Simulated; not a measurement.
# CH₅MoNOS₂: single points with varied inputs, part 2 of 2

Gaussian basis; the settings change from run to run. The steps go on from the part before.

### Step 7. wB97X-V/x2c-TZVPPall

Set apart from the defaults: a point charge of 0.50 e beside it.

Contents of in.yaml:

```yaml
crystal:
  periodic: [false, false, false]
  atoms:
    - {symbol: C, position_ang: [-0.523410, -1.172795, 1.554478]}
    - {symbol: O, position_ang: [0.512298, -0.477001, 0.907772]}
    - {symbol: Mo, position_ang: [0.537789, 0.925312, -0.293731]}
    - {symbol: N, position_ang: [0.226656, 0.289593, -2.068880]}
    - {symbol: S, position_ang: [2.424323, 1.860884, -0.232585]}
    - {symbol: S, position_ang: [-1.023386, 2.250591, 0.195662]}
    - {symbol: H, position_ang: [-0.092744, -1.741314, 2.382212]}
    - {symbol: H, position_ang: [-1.006503, -1.867855, 0.860718]}
    - {symbol: H, position_ang: [-1.272750, -0.475576, 1.942114]}
    - {symbol: H, position_ang: [-0.682801, 0.275594, -2.505362]}
    - {symbol: H, position_ang: [0.965829, 0.075566, -2.721698]}
basis:
  gaussian: {orbitals: x2c-TZVPPall, point_charges: [{charge: 0.50, position_ang: [6.997, -0.248, 0.189]}]}
hamiltonian: {xc: {name: wB97X-V}}
output: {forces: true}
```

On the command line:

```sh
> dft run in.yaml --threads 4 --pin off --events-out ev --progress --plain --max-ram 11315MiB
```

Output (excerpt; [...] marks lines left out):

```text
Functional definition: wB97X-V
  name "wB97X-V"
  cite "Mardirossian & Head-Gordon, Phys. Chem. Chem. Phys. 16, 9904 (2014) doi:10.1039/C3CP54374A"
  cite "Becke, J. Chem. Phys. 107, 8554 (1997) doi:10.1063/1.475007"
  cite "Vydrov & Van Voorhis, J. Chem. Phys. 133, 244103 (2010) doi:10.1063/1.3521275"
[...]
      + integral(e_c_pw_opposite_spin*poly(b97_u_opposite, cos0, cos1)) + vv10(b, c)
1993 factors; their error is unknown
368 factors; integrals over basis functions are off by at most 1.0e-5 eV
[...]
mean field -136547.75765937 eV, -5018.0375385876 hartree, gradient 4.6e-5 eV, S^2 0.000000; 0 other end points of the search recorded, 0 dependent functions left out
[...]
reference -136547.75765636 eV, -5018.0375384769 hartree; 50, 50 occupied and 276, 276 virtual orbitals, 1993 factors
Total energy: -136547.75765636 eV, -5018.0375384769 hartree
Relativity: scalar
[...]
Atom 1 at     0.512298    -0.477001     0.907772 Å, force     0.318447     0.266405    -0.321165 eV/Å
Atom 2 at     0.537789     0.925312    -0.293731 Å, force    -0.237222     0.438563     0.212710 eV/Å
Atom 3 at     0.226656     0.289593    -2.068880 Å, force     0.007542    -0.015497     0.093366 eV/Å
Atom 4 at     2.424323     1.860884    -0.232585 Å, force    -0.133330    -0.095813    -0.010345 eV/Å
Atom 5 at    -1.023386     2.250591     0.195662 Å, force     0.443657    -0.385263    -0.145348 eV/Å
Atom 6 at    -0.092744    -1.741314     2.382212 Å, force    -0.006771     0.003697     0.001212 eV/Å
Atom 7 at    -1.006503    -1.867855     0.860718 Å, force     0.008886     0.010129    -0.011662 eV/Å
Atom 8 at    -1.272750    -0.475576     1.942114 Å, force     0.009277     0.011159    -0.002780 eV/Å
Atom 9 at    -0.682801     0.275594    -2.505362 Å, force    -0.035646     0.009878    -0.035784 eV/Å
Atom 10 at     0.965829     0.075566    -2.721698 Å, force     0.001527    -0.013002    -0.027992 eV/Å
Dipole moment:    -0.572414    -0.619396    -0.308233 e Å
```

It took 31 s on 4 threads of Arm Neoverse V1, shared host; peak memory 1.9 GiB.

Largest force 0.605 eV/Å, dipole 4.31 D.

### Step 8. B97M-V/def2-mTZVP

Set apart from the defaults: atoms shaken by 0.08 Å, high accuracy.

Contents of in.yaml:

```yaml
crystal:
  periodic: [false, false, false]
  atoms:
    - {symbol: C, position_ang: [-0.506107, -1.227096, 1.381103]}
    - {symbol: O, position_ang: [0.435832, -0.714453, 0.933035]}
    - {symbol: Mo, position_ang: [0.352855, 0.768828, -0.194961]}
    - {symbol: N, position_ang: [0.328592, 0.217890, -2.207340]}
    - {symbol: S, position_ang: [2.329013, 1.833506, -0.228326]}
    - {symbol: S, position_ang: [-0.958340, 2.275239, 0.280509]}
    - {symbol: H, position_ang: [-0.063590, -1.752447, 2.393560]}
    - {symbol: H, position_ang: [-0.949740, -1.935343, 0.865487]}
    - {symbol: H, position_ang: [-1.225146, -0.407484, 2.034783]}
    - {symbol: H, position_ang: [-0.719472, 0.288923, -2.457249]}
    - {symbol: H, position_ang: [1.031636, -0.034535, -2.780730]}
basis:
  gaussian: {orbitals: def2-mTZVP}
hamiltonian: {xc: {name: B97M-V}}
accuracy: high
```

The command is unchanged.

Output (excerpt; [...] marks lines left out):

```text
Functional definition: B97M-V
  name "B97M-V"
  cite "Mardirossian & Head-Gordon, J. Chem. Phys. 142, 074111 (2015) doi:10.1063/1.4907719"
  cite "Becke, J. Chem. Phys. 107, 8554 (1997) doi:10.1063/1.475007"
  cite "Vydrov & Van Voorhis, J. Chem. Phys. 133, 244103 (2010) doi:10.1063/1.3521275"
  # Of w^i u^j: cxij and so on, Table III.
[...]
  gx(w, u) = cx00 + cx01*u + cx02*u^2 + (cx10 + cx11*u)*w
  gss(w, u) = css00 + css02*u^2 + css10*w + (css32*w^3 + css42*w^4)*u^2
  gos(w, u) = cos00 + cos01*u + cos03*u^3 + cos10*w + cos32*w^3*u^2
[...]
      + integral(e_c_pw_mod_opposite_spin*gos(b97_w_opposite, b97_u_opposite)) + vv10(b, c)
3107 factors; integrals over basis functions are off by at most 1.4e-8 eV
[...]
mean field -28178.04359003 eV, -1035.5240021698 hartree, gradient 4.0e-8 eV, S^2 0.000000; 0 other end points of the search recorded, 0 dependent functions left out
reference -28178.04360004 eV, -1035.5240025374 hartree; 36, 36 occupied and 118, 118 virtual orbitals, 3107 factors
Total energy: -28178.04360004 eV, -1035.5240025374 hartree
```

Run time: 63 s. Hardware: 4 threads of Arm Neoverse V1, shared host; peak memory 1.1 GiB.

### Step 9. revPBE/def2-TZVP

Options: unrestricted orbitals, a grid of angular degree 11, the search for lower states set to light.

Contents of in.yaml:

```yaml
crystal:
  periodic: [false, false, false]
  atoms:
    - {symbol: C, position_ang: [-0.523410, -1.172795, 1.554478]}
    - {symbol: O, position_ang: [0.512298, -0.477001, 0.907772]}
    - {symbol: Mo, position_ang: [0.537789, 0.925312, -0.293731]}
    - {symbol: N, position_ang: [0.226656, 0.289593, -2.068880]}
    - {symbol: S, position_ang: [2.424323, 1.860884, -0.232585]}
    - {symbol: S, position_ang: [-1.023386, 2.250591, 0.195662]}
    - {symbol: H, position_ang: [-0.092744, -1.741314, 2.382212]}
    - {symbol: H, position_ang: [-1.006503, -1.867855, 0.860718]}
    - {symbol: H, position_ang: [-1.272750, -0.475576, 1.942114]}
    - {symbol: H, position_ang: [-0.682801, 0.275594, -2.505362]}
    - {symbol: H, position_ang: [0.965829, 0.075566, -2.721698]}
basis:
  gaussian: {orbitals: def2-TZVP, final_grid: {core_spheres: 5, valence_spheres: 4, degree: 11}}
magnetization: {spin_polarized: true, initial_magnetization: 0}
hamiltonian: {xc: {name: revPBE}}
scf: {lower_state_search: light}
```

The command is unchanged.

Output:

```text
Functional definition: revPBE
  name "revPBE"
  cite "Zhang & Yang, Phys. Rev. Lett. 80, 890 (1998) doi:10.1103/PhysRevLett.80.890"
  cite "Perdew, Burke & Ernzerhof, Phys. Rev. Lett. 77, 3865 (1996) doi:10.1103/PhysRevLett.77.3865"
  parameter kappa = 1.245
  parameter beta = 0.06672455060314922
  exchange = pbe_x(kappa = kappa, mu = beta*pi^2/3)
  correlation = pbe_c(beta = beta)
1536 factors; their error is unknown
mean field evaluation 1: about -28168.1489 eV, gradient 6.6e1 eV
mean field evaluation 2: about -27993.3129 eV, gradient 1.9e2 eV
mean field evaluation 4: about -28162.1749 eV, gradient 7.6e1 eV
mean field evaluation 8: about -28185.9572 eV, gradient 3.2e0 eV
mean field evaluation 16: about -28186.0052 eV, gradient 2.8e-2 eV
mean field -28186.00518322 eV, -1035.8165853229 hartree, gradient 2.8e-5 eV, S^2 0.000000; 0 other end points of the search recorded, 0 dependent functions left out
reference -28186.00525373 eV, -1035.8165879140 hartree; 36, 36 occupied and 201, 201 virtual orbitals, 1536 factors
Total energy: -28186.00525373 eV, -1035.8165879140 hartree
```

It took 3.3 s on 4 threads of Arm Neoverse V1, shared host; peak memory 0.37 GiB.

⟨S²⟩ 0.000.

### Step 10. wB97X-V/def2-mTZVP

Options: charge +1, multiplicity 2, atoms shaken by 0.15 Å, a point charge of -1.00 e beside it.

Contents of in.yaml:

```yaml
crystal:
  periodic: [false, false, false]
  atoms:
    - {symbol: C, position_ang: [-0.607033, -0.887360, 1.703603]}
    - {symbol: O, position_ang: [0.432074, -0.575957, 0.769490]}
    - {symbol: Mo, position_ang: [0.361088, 0.815812, -0.153964]}
    - {symbol: N, position_ang: [0.219368, 0.349506, -1.955936]}
    - {symbol: S, position_ang: [2.221870, 1.805957, -0.184402]}
    - {symbol: S, position_ang: [-1.100181, 2.276507, 0.401640]}
    - {symbol: H, position_ang: [0.211909, -1.902339, 2.217673]}
    - {symbol: H, position_ang: [-1.240983, -1.922978, 0.956704]}
    - {symbol: H, position_ang: [-1.445222, -0.650552, 2.123859]}
    - {symbol: H, position_ang: [-0.738257, 0.251808, -2.415940]}
    - {symbol: H, position_ang: [0.937048, -0.112083, -2.730038]}
basis:
  gaussian: {orbitals: def2-mTZVP, point_charges: [{charge: -1.00, position_ang: [5.156, -0.720, -0.367]}]}
total_charge: 1
magnetization: {spin_polarized: true, initial_magnetization: 1}
hamiltonian: {xc: {name: wB97X-V}}
```

Same command.

Output (excerpt; [...] marks lines left out):

```text
Functional definition: wB97X-V
  name "wB97X-V"
  cite "Mardirossian & Head-Gordon, Phys. Chem. Chem. Phys. 16, 9904 (2014) doi:10.1039/C3CP54374A"
  cite "Becke, J. Chem. Phys. 107, 8554 (1997) doi:10.1063/1.475007"
  cite "Vydrov & Van Voorhis, J. Chem. Phys. 133, 244103 (2010) doi:10.1063/1.3521275"
[...]
      + integral(e_c_pw_opposite_spin*poly(b97_u_opposite, cos0, cos1)) + vv10(b, c)
1488 factors; integrals over basis functions are off by at most 1.1e-3 eV
424 factors; integrals over basis functions are off by at most 9.5e-6 eV
[...]
mean field -28169.87725068 eV, -1035.2238947339 hartree, gradient 2.0e-5 eV, S^2 0.832730; 6 other end points of the search recorded, 0 dependent functions left out
reference -28169.87724776 eV, -1035.2238946267 hartree; 36, 35 occupied and 118, 119 virtual orbitals, 1488 factors
Total energy: -28169.87724776 eV, -1035.2238946267 hartree
```

Run time: 49 s. Hardware: 4 threads of Arm Neoverse V1, shared host; peak memory 0.97 GiB.

⟨S²⟩ 0.833.

### Step 11. The runs in one table

```csv
level,charge,multiplicity,geometry,functions,energy (eV),time
PBE0/def2-mTZVP,0,1,relaxed,154,-28174.704,2.8 s
RPA/def2-TZVPP,0,3,"shaken, point charge",303,-28161.605,33 s
PBEsol/x2c-TZVPPall,0,1,relaxed,326,-136424.273,42 s
LC-wPBE/def2-mTZVP,0,1,"shaken, point charge",154,-28173.335,2.9 s
wB97X-V/STO-3G,-1,2,shaken,65,-133167.774,15 s
wB97X-V/x2c-TZVPPall,0,1,"relaxed, point charge",326,-136547.758,31 s
B97M-V/def2-mTZVP,0,1,shaken,154,-28178.044,63 s
revPBE/def2-TZVP,0,1,relaxed,237,-28186.005,3.3 s
wB97X-V/def2-mTZVP,1,2,"shaken, point charge",154,-28169.877,49 s
```

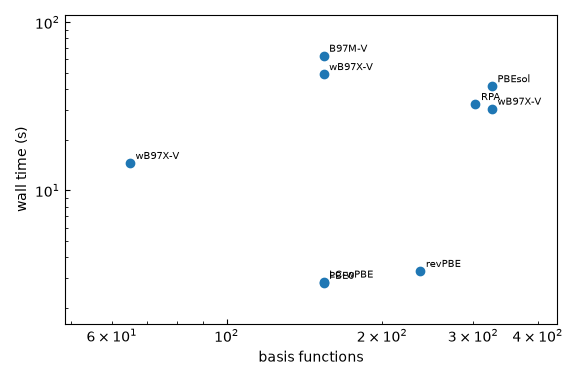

Wall time against the number of basis functions (shared host).

### Step 12. Outcome

What follows sums up all 2 parts.

| quantity | value |
| --- | --- |
| runs | 9 |
| quickest | PBE0/def2-mTZVP, 2.8 s |
| slowest | B97M-V/def2-mTZVP, 63 s |
| spread of total energies, same state and geometry | 108249.6 eV |

**Reading.** Run time spans a factor of 22, from PBE0/def2-mTZVP to B97M-V/def2-mTZVP. The jobs differ in tasks and options as well as level. Total energies at one charge and spin differ by 108250 eV between levels, so only differences within one level mean anything. Some of these runs are scalar-relativistic and others not, which shifts the totals of all-electron atoms past neon by several eV an atom and more; core potentials, where a basis has them, take the core out of the total altogether. At the PBE0-D4/def2-TZVP geometry and in the same state, the sound runs without point charges leave forces up to 0.47 eV/Å (PBEsol/x2c-TZVPPall).
